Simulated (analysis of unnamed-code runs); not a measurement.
# Charge states of V_F in LiF

An F vacancy (V_F) in LiF (Fm3̄m), in a supercell of 54 atoms. The energies are PBEsol results of SIESTA. Zero on the horizontal axis is the valence edge.

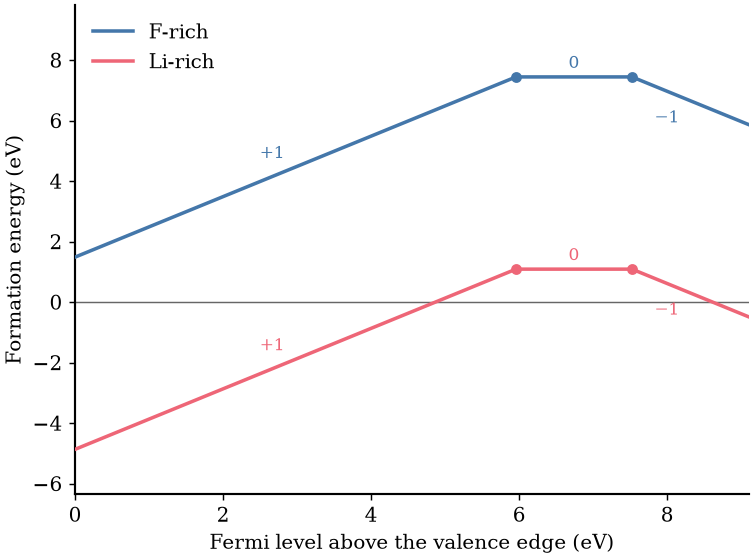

From the valence edge to the conduction edge the lowest charge state goes +1 → 0 → −1. The transition levels are ε(+1/0) = 5.96 eV and ε(0/−1) = 7.52 eV above the valence edge. Going from F-rich to Li-rich conditions lowers all formation energies by 6.36 eV and leaves the transition levels where they are. Under Li-rich conditions the energy falls below zero for some positions of the Fermi level, where the crystal would take up the defect by itself. Compounds other than the host aren't considered in these limits. Charge states from +1 to −1 were run. Charged states carry corrections for the periodic images and the potential's zero, of up to 0.36 eV. The gap of 9.10 eV is that of PBEsol, which is as a rule too small; with a hybrid functional levels can move by an eV or more too. The host's structure is taken as given; whether LiF has it at room conditions isn't tested.

Values given without a source come from calculations.

Wall times in the study that this comes from, which may hold more runs than are used here, all on 1 thread of Arm Neoverse V2, shared host:

| program | run | level | formula | atoms | charge | k-mesh | cutoff | basis | runs | wall time |
| --- | --- | --- | --- | --- | --- | --- | --- | --- | --- | --- |
| Quantum ESPRESSO's pw.x | SCF | PBEsol | LiF | 2 | 0 | 14×14×14 | 1142.9 eV | – | 1 | 27 s |
| Quantum ESPRESSO's pw.x and pp.x | SCF and post-processing | PBEsol | Li27F26 | 53 | -1 to +1 | – | 1142.9 eV | – | 2 | 2.5 to 2.8 min each |
| Quantum ESPRESSO's pw.x and pp.x | SCF and post-processing | PBEsol | LiF | 54 | 0 | – | 1142.9 eV | – | 1 | 2.6 min |
| Quantum ESPRESSO's pw.x and pp.x | SCF and post-processing | PBEsol, spin-polarised | Li27F26 | 53 | 0 | – | 1142.9 eV | – | 1 | 5.7 min |
